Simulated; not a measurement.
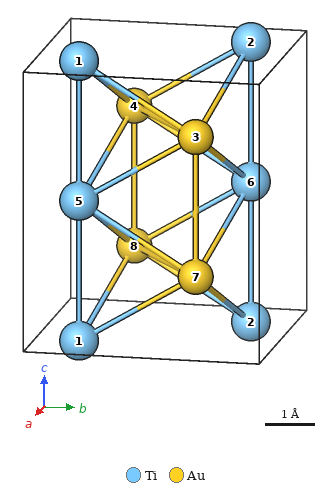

*The structure as given in the input (ball-and-stick view of the cell of the calculation, seen slightly off an axis; atoms are numbered from 1 in the order of the input).*

Near neighbours in the crystal (not all of them lie inside the picture): Ti has 8 Au at 2.87 to 2.94 Å and 4 Ti at 3.00 Å; Au has 4 Au at 2.97 to 3.00 Å and 8 Ti at 2.87 to 2.94 Å.

# Run report: TiAu, geometry relaxation (part 1 of 2)

System: TiAu (8 atoms in the cell).
Method: DFT PBE, scalar-relativistic, plane waves, PAW, spin-polarised.

The structure derives from a Materials Project entry. Figures and captions count atoms from 1; the log counts them from 0 in places.

### Input
```yaml
crystal:
  lattice:
    - [-4.7068143422, 0.0, 0.0]
    - [0.0, 0.0, -5.0125052384]
    - [0.0, -5.9945275186, 0.0]
  atoms:
    - { symbol: Ti, position: [-0.25, -0.814234446, 0.0], spin: 0.63 }
    - { symbol: Ti, position: [-0.75, -0.185765554, 0.0], spin: 0.63 }
    - { symbol: Au, position: [-0.25, -0.3193775422, -0.2499999988] }
    - { symbol: Au, position: [-0.75, -0.6806224578, -0.2499999988] }
    - { symbol: Ti, position: [-0.25, -0.8142344601, 0.5], spin: -0.63 }
    - { symbol: Ti, position: [-0.75, -0.1857655399, 0.5], spin: -0.63 }
    - { symbol: Au, position: [-0.25, -0.3193775422, 0.2499999988] }
    - { symbol: Au, position: [-0.75, -0.6806224578, 0.2499999988] }
basis:
  ecutwfc: 420
  ecutrho_ratio: 4
kpoints:
  mp_grid: { grid: [8, 8, 8] }
hamiltonian:
  xc: pbe
scf:
  occupations: { method: gaussian, width: 0.05 }
output:
  forces: true
  stress: true
  eigenvalues: true
  populations: true
magnetization:
  spin_polarized: true
relax:
  f_tol: 0.01
  max_steps: 40
  cell: { stress_tol: 0.1, fix: [volume] }
```

Run on 4 threads of AMD EPYC (Zen 5), 16 GiB of memory available, shared host.

Run as:
```bash
dft run input.yaml --threads 4 --pin off --max-ram 10240MiB --backend cpu --events-out ev --progress --plain --runs-dir out
```

### Log
```
Engine: dft, x86_64-unknown-linux-gnu
Pseudopotentials: kind: paw
Pseudopotential: Ti, paw, valence charge 12, recommended cutoff 420 eV (normal), Ti.paw
Pseudopotential: Au, paw, valence charge 19, recommended cutoff 420 eV (normal), Au.paw
Functional definition: PBE
  parameter kappa = 0.804
  parameter beta = 0.06672455060314922
  exchange = pbe_x(kappa = kappa, mu = beta*pi^2/3)
  correlation = pbe_c(beta = beta)
Crystal: 8 atoms, lattice volume = 141.428 Å³
Basis set: ecut = 420 eV, 2739 PW (Γ), exchange–correlation on 64×72×90 points (8 copies of the dense FFT grid, shifted against one another)
Bands: 76, of which v1, the nominal top of the filled ones, is band 62 counted from 1 (61 counted from 0)
Symmetry: 8 space group operations
Space group: Pmma (ITA 51), of the structure as read, at distance tolerance 5.2e-5 Å
Magnetic group: BNS 51.299 (UNI 397), of the structure as read, at distance tolerance 5.2e-5 Å
k-points: 125 of 512
Non-local potential: Ti, projectors of the file, l = 0: 3, l = 1: 2, l = 2: 3, l = 3: 1
Non-local potential: Au, projectors of the file, l = 0: 3, l = 1: 2, l = 2: 2, l = 3: 1
PAW form: soft (Blöchl's): semilocal exchange-correlation on the pseudo side does not see the compensation charge
PAW one-centre angular grid: Ti, 590 points (default); XC on 64 Gauss nodes
PAW one-centre angular grid: Au, 590 points (default); XC on 64 Gauss nodes
Initial density: superposition of atomic densities (chi_scale 0.1, normalization cell, long waves kept (reshape's long-wave potential 0.01 eV rms))
Starting moments: Σ|m| = 2.52 μB on 4 of 8 sites
Starting magnetic order: antiferromagnet; a translation exchanges its spin sublattices: spin-degenerate at every k-point
Initial wavefunctions: pseudopotential atomic-orbital guess
Functional: x = pbe(κ = 0.804, μ = 0.2195149727645171), c = pbe(β = 0.06672455060314922)
the translation (0, 0, 0.5) carries every atom to within crystal.symmetry.tolerance of an atom of its element with the starting moment reversed, but both spin channels are solved: the dense FFT box has an odd point count along it
SCF iter   1: F=—  HF=-62615.402016 eV  |F-HF|=—  |Δ(HF+E_count)|=         —  Δρ=1.42e-1 (↑1.42e-1 ↓1.42e-1)  dr2=2.27e2  dr2_m=2.28e-2  M=-0.000 μB ∫|m|=2.101 μB  β_m=0.30  ethr=3.10e-3  ⟨swp⟩=3.4  Hψ=53443  notcnv=0
Mixer restart at iter 1: flushing history
preconditioner: auto → Kerker (q_TF=auto, 2.669 Å⁻¹)  [metal: Δε(μ)=0.004 eV  Ē_g=4.526 eV  σ=0.050 eV  W_gap=0.04  n_scr=38 (ndim 8)  ℏωp=24.2 eV  f_vac=0.000  D(μ)=9.30/eV (n_scr^D=98)]
spin=Collinear: Kerker preconditioning applied to the charge; magnetization (m = ρ↑ − ρ↓) channel mixes plain (no charge-response kernel on spin).
SCF iter   2: F=—  HF=-62604.586219 eV  |F-HF|=—  |Δ(HF+E_count)|=    1.08e1  Δρ=5.30e-2 (↑5.30e-2 ↓5.30e-2)  dr2=3.77e1  dr2_m=3.86e-2  M=-0.000 μB ∫|m|=2.393 μB  β_m=0.38  ethr=3.10e-3  ⟨swp⟩=3.3  Hψ=41720  notcnv=0  defer=1660
SCF iter   3: F=—  HF=-62599.030075 eV  |F-HF|=—  |Δ(HF+E_count)|=    5.56e0  Δρ=1.77e-2 (↑1.77e-2 ↓1.77e-2)  dr2=3.02e0  dr2_m=2.19e-2  M=-0.000 μB ∫|m|=2.615 μB  β_m=0.61  ethr=3.10e-3  ⟨swp⟩=3.1  Hψ=32326  notcnv=0  defer=1690
SCF iter   4: F=—  HF=-62598.986218 eV  |F-HF|=—  |Δ(HF+E_count)|=   4.39e-2  Δρ=8.07e-3 (↑8.07e-3 ↓8.07e-3)  dr2=4.43e-1  dr2_m=2.88e-3  M=0.000 μB ∫|m|=2.768 μB  β_m=0.63  ethr=2.43e-3  ⟨swp⟩=2.1  Hψ=39324  notcnv=0  defer=1728
SCF iter   5: F=—  HF=-62599.113999 eV  |F-HF|=—  |Δ(HF+E_count)|=   1.28e-1  Δρ=3.36e-3 (↑3.36e-3 ↓3.36e-3)  dr2=9.46e-2  dr2_m=9.16e-4  M=0.000 μB ∫|m|=2.814 μB  β_m=0.82  ethr=3.57e-4  ⟨swp⟩=3.0  Hψ=32218  notcnv=0  defer=1728
SCF iter   6: F=—  HF=-62599.102791 eV  |F-HF|=—  |Δ(HF+E_count)|=         —  Δρ=2.09e-3 (↑2.09e-3 ↓2.09e-3)  dr2=3.10e-2  dr2_m=1.68e-3  M=0.000 μB ∫|m|=2.944 μB  β_m=0.82  ethr=7.63e-5  ⟨swp⟩=2.1  Hψ=29752  notcnv=0  defer=1756
Mixer restart at iter 6: flushing history
SCF iter   7: F=—  HF=-62599.104494 eV  |F-HF|=—  |Δ(HF+E_count)|=   1.70e-3  Δρ=7.40e-4 (↑7.40e-4 ↓7.40e-4)  dr2=2.52e-3  dr2_m=1.06e-4  M=0.000 μB ∫|m|=2.963 μB  β_m=0.75  ethr=2.50e-5  ⟨swp⟩=2.5  Hψ=32421  notcnv=0  defer=1772
SCF iter   8: F=—  HF=-62599.104938 eV  |F-HF|=—  |Δ(HF+E_count)|=   4.44e-4  Δρ=3.00e-4 (↑3.00e-4 ↓2.99e-4)  dr2=6.95e-4  dr2_m=7.26e-5  M=0.000 μB ∫|m|=2.974 μB  β_m=0.88  ethr=2.03e-6  ⟨swp⟩=2.0  Hψ=32169  notcnv=0  defer=1772
SCF iter   9: F=—  HF=-62599.104819 eV  |F-HF|=—  |Δ(HF+E_count)|=   1.20e-4  Δρ=9.45e-5 (↑9.44e-5 ↓9.45e-5)  dr2=9.31e-5  dr2_m=3.84e-7  M=0.000 μB ∫|m|=2.980 μB  β_m=0.91  ethr=5.60e-7  ⟨swp⟩=2.0  Hψ=25532  notcnv=0  defer=1772
SCF iter  10: F=—  HF=-62599.104800 eV  |F-HF|=—  |Δ(HF+E_count)|=   1.90e-5  Δρ=3.37e-5 (↑3.37e-5 ↓3.37e-5)  dr2=1.32e-5  dr2_m=1.76e-7  M=0.000 μB ∫|m|=2.982 μB  β_m=0.93  ethr=7.50e-8  ⟨swp⟩=2.1  Hψ=29506  notcnv=0  defer=1772
SCF iter  11: F=—  HF=-62599.104799 eV  |F-HF|=—  |Δ(HF+E_count)|=   7.64e-7  Δρ=1.28e-5 (↑1.28e-5 ↓1.28e-5)  dr2=1.58e-6  dr2_m=2.43e-8  M=0.000 μB ∫|m|=2.982 μB  β_m=0.97  ethr=1.07e-8  ⟨swp⟩=2.0  Hψ=26438  notcnv=0  defer=1772
SCF iter  12: F=—  HF=-62599.104799 eV  |F-HF|=—  |Δ(HF+E_count)|=   7.39e-8  Δρ=6.69e-6 (↑6.69e-6 ↓6.65e-6)  dr2=1.43e-7  dr2_m=3.40e-8  M=0.000 μB ∫|m|=2.981 μB  β_m=0.98  ethr=1.27e-9  ⟨swp⟩=2.0  Hψ=26546  notcnv=0  defer=1772
SCF iter  13: F=—  HF=-62599.104799 eV  |F-HF|=—  |Δ(HF+E_count)|=   2.38e-8  Δρ=1.80e-6 (↑1.80e-6 ↓1.77e-6)  dr2=7.92e-9  dr2_m=2.64e-9  M=0.000 μB ∫|m|=2.981 μB  β_m=0.99  ethr=1.15e-10  ⟨swp⟩=2.0  Hψ=26484  notcnv=0  defer=1772
SCF iter  14: F=-62599.104799 eV  HF=-62599.104799 eV  |F-HF|=2.76e-10  |Δ(HF+E_count)|=  9.17e-10  Δρ=2.55e-7 (↑1.80e-7 ↓2.55e-7)  dr2=3.30e-10  dr2_m=1.21e-11  M=0.000 μB ∫|m|=2.981 μB  ethr=6.39e-12  ⟨swp⟩=7.7  Hψ=70422  notcnv=0
SCF 1 converged in 14 iterations: F = -62599.104799 eV  dr2 = 3.30e-10
  greatest PAW one-centre occupation: 1.000 electrons in one spin orbital (limit 2), on the Au atom at site 7 (counted from 0), in its partial waves of l = 0
relax step   1: F+E_penalty+E_count = -62599.10479887 eV  Δ(F+E_penalty+E_count) = +0.000e0 eV  max|allowed force component| = 2.057e-2 eV/Å  Δτ_max = 0.0000 Å  P = -4.927 GPa  Ω = 141.428 Å³  fix = [volume]  reactions: volume -4.927 GPa  (14 SCF iters, dr2 threshold 1.00e-7 eV, accepted)
Basis set: ecut = 420 eV, 2743 PW (Γ), exchange–correlation on 64×72×90 points (8 copies of the dense FFT grid, shifted against one another)
Initial density: handed on by an earlier stage of this run
Starting moments: Σ|m| = 2.52 μB on 4 of 8 sites; this step starts from the density that it was given
Initial wavefunctions: those handed on with the density
the translation (0, 0, 0.5) carries every atom to within crystal.symmetry.tolerance of an atom of its element with the starting moment reversed, but both spin channels are solved: the dense FFT box has an odd point count along it
iter 1 solved again at ethr=5.06e-6 eV; its pass at ethr=3.10e-3 eV (dr2=6.28e-3 eV) is discarded
SCF iter   1: F=—  HF=-62599.106749 eV  |F-HF|=—  |Δ(HF+E_count)|=         —  Δρ=7.18e-4 (↑7.18e-4 ↓7.18e-4)  dr2=5.97e-3  dr2_m=1.25e-4  M=0.000 μB ∫|m|=2.992 μB  β_m=0.65  ethr=5.06e-6  ⟨swp⟩=2.2  Hψ=72629  notcnv=0
preconditioner: auto → Kerker (q_TF=auto, 2.309 Å⁻¹)  [metal: Δε(μ)=0.001 eV  Ē_g=5.389 eV  σ=0.050 eV  W_gap=0.01  n_scr=28 (ndim 8)  ℏωp=24.2 eV  f_vac=0.000  D(μ)=8.95/eV (n_scr^D=90)]
spin=Collinear: Kerker preconditioning applied to the charge; magnetization (m = ρ↑ − ρ↓) channel mixes plain (no charge-response kernel on spin).
SCF iter   2: F=—  HF=-62599.105945 eV  |F-HF|=—  |Δ(HF+E_count)|=   8.03e-4  Δρ=2.94e-4 (↑2.94e-4 ↓2.94e-4)  dr2=1.24e-3  dr2_m=1.96e-5  M=0.000 μB ∫|m|=2.992 μB  β_m=0.65  ethr=4.81e-6  ⟨swp⟩=2.0  Hψ=25387  notcnv=0
SCF iter   3: F=—  HF=-62599.105685 eV  |F-HF|=—  |Δ(HF+E_count)|=   2.60e-4  Δρ=7.11e-5 (↑7.11e-5 ↓7.11e-5)  dr2=4.56e-5  dr2_m=1.90e-7  M=0.000 μB ∫|m|=2.991 μB  β_m=0.81  ethr=9.99e-7  ⟨swp⟩=2.0  Hψ=26438  notcnv=0
SCF iter   4: F=—  HF=-62599.105684 eV  |F-HF|=—  |Δ(HF+E_count)|=   1.59e-6  Δρ=2.62e-5 (↑2.61e-5 ↓2.62e-5)  dr2=1.89e-6  dr2_m=3.27e-7  M=0.000 μB ∫|m|=2.993 μB  β_m=0.86  ethr=3.68e-8  ⟨swp⟩=2.0  Hψ=26475  notcnv=0
SCF iter   5: F=—  HF=-62599.105686 eV  |F-HF|=—  |Δ(HF+E_count)|=   1.87e-6  Δρ=1.57e-5 (↑1.57e-5 ↓1.57e-5)  dr2=7.80e-7  dr2_m=1.90e-7  M=0.000 μB ∫|m|=2.994 μB  β_m=0.93  ethr=1.52e-9  ⟨swp⟩=2.0  Hψ=29535  notcnv=0
SCF iter   6: F=—  HF=-62599.105686 eV  |F-HF|=—  |Δ(HF+E_count)|=   2.21e-7  Δρ=7.39e-6 (↑7.38e-6 ↓7.39e-6)  dr2=1.50e-7  dr2_m=2.50e-8  M=0.000 μB ∫|m|=2.995 μB  β_m=0.92  ethr=6.29e-10  ⟨swp⟩=2.1  Hψ=30558  notcnv=0
SCF iter   7: F=—  HF=-62599.105686 eV  |F-HF|=—  |Δ(HF+E_count)|=   1.40e-7  Δρ=1.65e-6 (↑1.65e-6 ↓1.65e-6)  dr2=8.14e-9  dr2_m=1.67e-9  M=0.000 μB ∫|m|=2.995 μB  β_m=0.94  ethr=1.21e-10  ⟨swp⟩=2.0  Hψ=30899  notcnv=0
SCF iter   8: F=-62599.105686 eV  HF=-62599.105686 eV  |F-HF|=4.45e-9  |Δ(HF+E_count)|=   9.23e-9  Δρ=7.06e-7 (↑6.53e-7 ↓7.06e-7)  dr2=4.89e-9  dr2_m=3.12e-11  M=0.000 μB ∫|m|=2.995 μB  ethr=6.57e-12  ⟨swp⟩=1.0  Hψ=49622  notcnv=0
SCF 2 converged in 8 iterations: F = -62599.105686 eV  dr2 = 4.89e-9
relax step   2: F+E_penalty+E_count = -62599.10568610 eV  Δ(F+E_penalty+E_count) = -8.872e-4 eV  max|allowed force component| = 1.617e-2 eV/Å  Δτ_max = 0.0080 Å  P = -4.823 GPa  Ω = 141.428 Å³  energy of the carried Pulay correction = -2.835e-17 eV  fix = [volume]  reactions: volume -4.823 GPa  (8 SCF iters, dr2 threshold 1.40e-7 eV, accepted)
Basis set: ecut = 420 eV, 2747 PW (Γ), exchange–correlation on 64×72×90 points (8 copies of the dense FFT grid, shifted against one another)
the translation (0, 0, 0.5) carries every atom to within crystal.symmetry.tolerance of an atom of its element with the starting moment reversed, but both spin channels are solved: the dense FFT box has an odd point count along it
iter 1 solved again at ethr=1.60e-6 eV; its pass at ethr=3.10e-3 eV (dr2=1.98e-3 eV) is discarded
SCF iter   1: F=—  HF=-62599.106116 eV  |F-HF|=—  |Δ(HF+E_count)|=         —  Δρ=5.24e-4 (↑5.24e-4 ↓5.24e-4)  dr2=1.82e-3  dr2_m=1.49e-4  M=0.000 μB ∫|m|=3.029 μB  β_m=0.65  ethr=1.60e-6  ⟨swp⟩=2.0  Hψ=72562  notcnv=0
preconditioner: auto → Kerker (q_TF=auto, 2.309 Å⁻¹)  [metal: Δε(μ)=0.004 eV  Ē_g=5.390 eV  σ=0.050 eV  W_gap=0.04  n_scr=28 (ndim 8)  ℏωp=24.2 eV  f_vac=0.000  D(μ)=8.94/eV (n_scr^D=90)]
spin=Collinear: Kerker preconditioning applied to the charge; magnetization (m = ρ↑ − ρ↓) channel mixes plain (no charge-response kernel on spin).
SCF iter   2: F=—  HF=-62599.105864 eV  |F-HF|=—  |Δ(HF+E_count)|=   2.53e-4  Δρ=2.56e-4 (↑2.56e-4 ↓2.56e-4)  dr2=3.60e-4  dr2_m=4.73e-5  M=0.000 μB ∫|m|=3.037 μB  β_m=0.65  ethr=1.47e-6  ⟨swp⟩=2.0  Hψ=25621  notcnv=0
SCF iter   3: F=—  HF=-62599.105788 eV  |F-HF|=—  |Δ(HF+E_count)|=   7.54e-5  Δρ=6.02e-5 (↑6.01e-5 ↓6.02e-5)  dr2=8.62e-6  dr2_m=2.80e-6  M=0.000 μB ∫|m|=3.045 μB  β_m=0.82  ethr=2.91e-7  ⟨swp⟩=2.0  Hψ=26481  notcnv=0
SCF iter   4: F=—  HF=-62599.105789 eV  |F-HF|=—  |Δ(HF+E_count)|=   1.21e-6  Δρ=1.47e-5 (↑1.45e-5 ↓1.47e-5)  dr2=3.46e-7  dr2_m=1.38e-7  M=-0.000 μB ∫|m|=3.047 μB  β_m=0.91  ethr=6.95e-9  ⟨swp⟩=2.0  Hψ=26788  notcnv=0
SCF iter   5: F=—  HF=-62599.105790 eV  |F-HF|=—  |Δ(HF+E_count)|=   2.23e-7  Δρ=4.79e-6 (↑4.79e-6 ↓4.63e-6)  dr2=4.98e-8  dr2_m=1.29e-8  M=-0.000 μB ∫|m|=3.048 μB  β_m=0.94  ethr=2.79e-10  ⟨swp⟩=2.0  Hψ=30637  notcnv=0
SCF iter   6: F=—  HF=-62599.105790 eV  |F-HF|=—  |Δ(HF+E_count)|=   3.57e-8  Δρ=1.28e-6 (↑1.28e-6 ↓1.20e-6)  dr2=4.07e-9  dr2_m=1.26e-9  M=-0.000 μB ∫|m|=3.048 μB  β_m=0.97  ethr=4.02e-11  ⟨swp⟩=2.0  Hψ=30615  notcnv=0
SCF iter   7: F=-62599.105790 eV  HF=-62599.105790 eV  |F-HF|=4.87e-10  |Δ(HF+E_count)|=  4.00e-10  Δρ=4.05e-7 (↑3.04e-7 ↓4.05e-7)  dr2=5.55e-10  dr2_m=4.82e-11  M=-0.000 μB ∫|m|=3.048 μB  ethr=3.28e-12  ⟨swp⟩=1.6  Hψ=50101  notcnv=0
SCF 3 converged in 7 iterations: F = -62599.105790 eV  dr2 = 5.55e-10
relax step   3: F+E_penalty+E_count = -62599.10578969 eV  Δ(F+E_penalty+E_count) = -1.036e-4 eV  max|allowed force component| = 1.333e-2 eV/Å  Δτ_max = 0.0033 Å  P = -4.786 GPa  Ω = 141.428 Å³  energy of the carried Pulay correction = -5.670e-18 eV  fix = [volume]  reactions: volume -4.786 GPa  (7 SCF iters, dr2 threshold 2.54e-8 eV, accepted)
the translation (0, 0, 0.5) carries every atom to within crystal.symmetry.tolerance of an atom of its element with the starting moment reversed, but both spin channels are solved: the dense FFT box has an odd point count along it
iter 1 solved again at ethr=4.28e-7 eV; its pass at ethr=3.10e-3 eV (dr2=5.31e-4 eV) is discarded
SCF iter   1: F=—  HF=-62599.106002 eV  |F-HF|=—  |Δ(HF+E_count)|=         —  Δρ=2.53e-4 (↑2.53e-4 ↓2.53e-4)  dr2=5.25e-4  dr2_m=1.95e-5  M=0.000 μB ∫|m|=3.036 μB  β_m=0.65  ethr=4.28e-7  ⟨swp⟩=2.5  Hψ=64722  notcnv=0
preconditioner: auto → Kerker (q_TF=auto, 2.309 Å⁻¹)  [metal: Δε(μ)=0.003 eV  Ē_g=5.392 eV  σ=0.050 eV  W_gap=0.03  n_scr=28 (ndim 8)  ℏωp=24.2 eV  f_vac=0.000  D(μ)=8.92/eV (n_scr^D=90)]
spin=Collinear: Kerker preconditioning applied to the charge; magnetization (m = ρ↑ − ρ↓) channel mixes plain (no charge-response kernel on spin).
SCF iter   2: F=—  HF=-62599.105897 eV  |F-HF|=—  |Δ(HF+E_count)|=   1.04e-4  Δρ=1.12e-4 (↑1.12e-4 ↓1.12e-4)  dr2=8.26e-5  dr2_m=6.67e-6  M=0.000 μB ∫|m|=3.033 μB  β_m=0.65  ethr=4.23e-7  ⟨swp⟩=2.0  Hψ=25644  notcnv=0
SCF iter   3: F=—  HF=-62599.105879 eV  |F-HF|=—  |Δ(HF+E_count)|=   1.81e-5  Δρ=2.88e-5 (↑2.84e-5 ↓2.88e-5)  dr2=1.75e-6  dr2_m=6.94e-7  M=0.000 μB ∫|m|=3.030 μB  β_m=0.82  ethr=6.66e-8  ⟨swp⟩=2.0  Hψ=26432  notcnv=0
SCF iter   4: F=—  HF=-62599.105879 eV  |F-HF|=—  |Δ(HF+E_count)|=   1.28e-7  Δρ=6.81e-6 (↑6.81e-6 ↓6.38e-6)  dr2=8.50e-8  dr2_m=3.22e-8  M=0.000 μB ∫|m|=3.028 μB  β_m=0.90  ethr=1.41e-9  ⟨swp⟩=2.0  Hψ=28533  notcnv=0
SCF iter   5: F=—  HF=-62599.105880 eV  |F-HF|=—  |Δ(HF+E_count)|=   3.68e-8  Δρ=2.06e-6 (↑2.02e-6 ↓2.06e-6)  dr2=1.05e-8  dr2_m=1.96e-9  M=0.000 μB ∫|m|=3.028 μB  β_m=0.91  ethr=6.86e-11  ⟨swp⟩=2.0  Hψ=31871  notcnv=0
SCF iter   6: F=-62599.105880 eV  HF=-62599.105880 eV  |F-HF|=1.60e-9  |Δ(HF+E_count)|=   2.09e-9  Δρ=7.64e-7 (↑7.64e-7 ↓4.31e-7)  dr2=2.21e-9  dr2_m=2.29e-10  M=0.000 μB ∫|m|=3.028 μB  ethr=8.48e-12  ⟨swp⟩=2.0  Hψ=58903  notcnv=0
SCF 4 converged in 6 iterations: F = -62599.105880 eV  dr2 = 2.21e-9
relax step   4: F+E_penalty+E_count = -62599.10587952 eV  Δ(F+E_penalty+E_count) = -8.983e-5 eV  max|allowed force component| = 2.346e-3 eV/Å  Δτ_max = 0.0023 Å  P = -4.797 GPa  Ω = 141.428 Å³  energy of the carried Pulay correction = -5.670e-18 eV  fix = [volume]  reactions: volume -4.797 GPa  (6 SCF iters, dr2 threshold 1.11e-8 eV, accepted)
Initial wavefunctions: pseudopotential atomic-orbital guess (no wavefunctions were taken with the density)
the translation (0, 0, 0.5) carries every atom to within crystal.symmetry.tolerance of an atom of its element with the starting moment reversed, but both spin channels are solved: the dense FFT box has an odd point count along it
iter 1 solved again at ethr=9.28e-9 eV; its pass at ethr=3.10e-3 eV (dr2=1.15e-5 eV) is discarded
SCF iter   1: F=—  HF=-62599.105804 eV  |F-HF|=—  |Δ(HF+E_count)|=         —  Δρ=5.73e-5 (↑5.73e-5 ↓5.73e-5)  dr2=4.05e-7  dr2_m=8.32e-10  M=0.000 μB ∫|m|=3.028 μB  β_m=0.65  ethr=9.28e-9  ⟨swp⟩=4.1  Hψ=111796  notcnv=0
preconditioner: auto → Kerker (q_TF=auto, 2.309 Å⁻¹)  [metal: Δε(μ)=0.002 eV  Ē_g=5.391 eV  σ=0.050 eV  W_gap=0.02  n_scr=28 (ndim 8)  ℏωp=24.2 eV  f_vac=0.000  D(μ)=8.93/eV (n_scr^D=90)]
spin=Collinear: Kerker preconditioning applied to the charge; magnetization (m = ρ↑ − ρ↓) channel mixes plain (no charge-response kernel on spin).
SCF iter   2: F=—  HF=-62599.105855 eV  |F-HF|=—  |Δ(HF+E_count)|=   5.13e-5  Δρ=2.05e-5 (↑2.05e-5 ↓2.05e-5)  dr2=5.18e-8  dr2_m=2.03e-10  M=0.000 μB ∫|m|=3.028 μB  β_m=0.65  ethr=3.27e-10  ⟨swp⟩=1.7  Hψ=20545  notcnv=0
SCF iter   3: F=—  HF=-62599.105862 eV  |F-HF|=—  |Δ(HF+E_count)|=   7.51e-6  Δρ=3.96e-7 (↑2.67e-7 ↓3.96e-7)  dr2=2.29e-10  dr2_m=4.35e-11  M=0.000 μB ∫|m|=3.028 μB  β_m=0.81  ethr=4.18e-11  ⟨swp⟩=2.0  Hψ=24843  notcnv=0
SCF iter   4: F=—  HF=-62599.105862 eV  |F-HF|=—  |Δ(HF+E_count)|=   7.06e-9  Δρ=1.85e-7 (↑1.70e-7 ↓1.85e-7)  dr2=6.95e-11  dr2_m=2.12e-11  M=0.000 μB ∫|m|=3.028 μB  β_m=0.90  ethr=1.00e-12  ⟨swp⟩=2.0  Hψ=31383  notcnv=0
SCF iter   5: F=-62599.105862 eV  HF=-62599.105862 eV  |F-HF|=2.76e-10  |Δ(HF+E_count)|=  1.16e-10  Δρ=1.64e-7 (↑1.16e-7 ↓1.64e-7)  dr2=2.84e-10  dr2_m=5.05e-12  M=0.000 μB ∫|m|=3.028 μB  ethr=1.00e-12  ⟨swp⟩=2.0  Hψ=48877  notcnv=0
SCF 5 converged in 5 iterations: F = -62599.105862 eV  dr2 = 2.84e-10
relax step   5: F+E_penalty+E_count = -62599.10586238 eV  Δ(F+E_penalty+E_count) = +1.713e-5 eV  max|allowed force component| = 2.326e-3 eV/Å  Δτ_max = 0.0000 Å  P = -4.797 GPa  Ω = 141.428 Å³  fix = [volume]  reactions: volume -4.797 GPa  stress off target by 6.13e-3 GPa on what of the cell is left free  SCF on the basis re-selected at this cell (its energy is not comparable with the rows above)  (5 SCF iters)
```

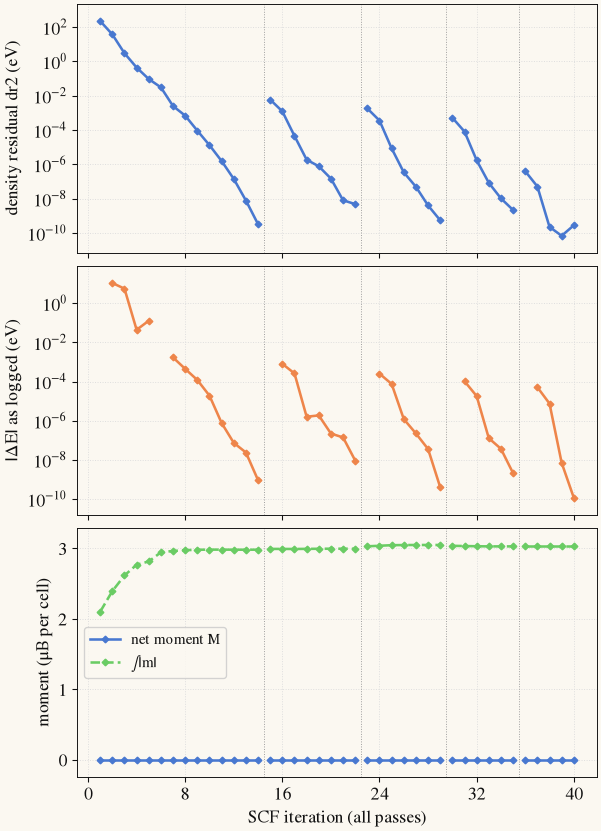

*Convergence of the self-consistent field: density residual dr2, size of the energy change and magnetic moment against the SCF iteration. The dotted lines part the SCF passes of the relaxation: geometry steps, rejected trials and re-solves on a re-selected basis.*

The 5 passes take 5 to 14 iterations each, 40 in all. The net moment stays at 0.0 μB per cell.

Timing: the PBE fixed-volume relaxation behind this (8 atoms in its input) took 65 s of wall time on 4 threads of AMD EPYC 9R45 (Zen 5). The machine was shared with other jobs. The program was a development build.
